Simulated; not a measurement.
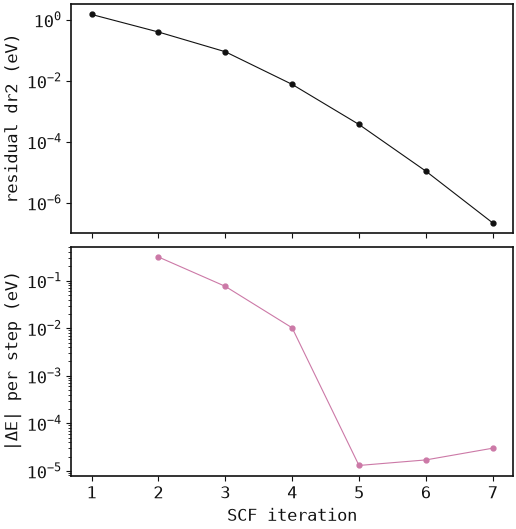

The plot shows the SCF iterations of a calculation: density residual dr2, step-to-step change of the Harris–Foulkes energy.

WS2 (slab, 3 atoms in the cell), run with an electronic-structure code.

```
crystal:
  lattice:
    - [3.2861293629, 0.0, 0.0]
    - [-1.6430646815, 2.8458715084, 0.0]
    - [0.0, 0.0, 32.290533255]
  atoms:
    - { symbol: S, position: [0.3333333333, 0.6666666667, 0.4525179621] }
    - { symbol: W, position: [0.6666666667, 0.3333333333, 0.5] }
    - { symbol: S, position: [0.3333333333, 0.6666666667, 0.5474820379] }
  periodic: [true, true, false]
basis:
  ecutwfc: "40.4 Ry"
kpoints:
  mp_grid: { grid: [12, 12, 1] }
hamiltonian:
  xc: pbe
  dispersion: d3bj
  pseudopotentials: { kind: paw_fr }
scf:
  occupations: { method: gaussian, width: 0.02 }
output:
  forces: true
  eigenvalues: true
  stress: true
magnetization:
  noncollinear: true
  spin_orbit: true
```

Command:
```bash
dft run input.yaml --threads 1 --pin off --max-ram 2560MiB --backend cpu --events-out ev --progress --plain --runs-dir out
```

**Was self-consistency reached?**

It was still iterating, at step 7, when the time limit ended it. The residual goes from 1.5 at the first step to 2.2 × 10⁻⁷ at the last. From the first spectrum the program read the system as an insulator and chose the Resta preconditioner.

Timing: the run behind this (3 atoms in its input) was stopped at its time limit after 60 s of wall time on one thread of Arm Neoverse V2, with a peak memory of 1.1 GiB. The host was shared, and the program was a development build.
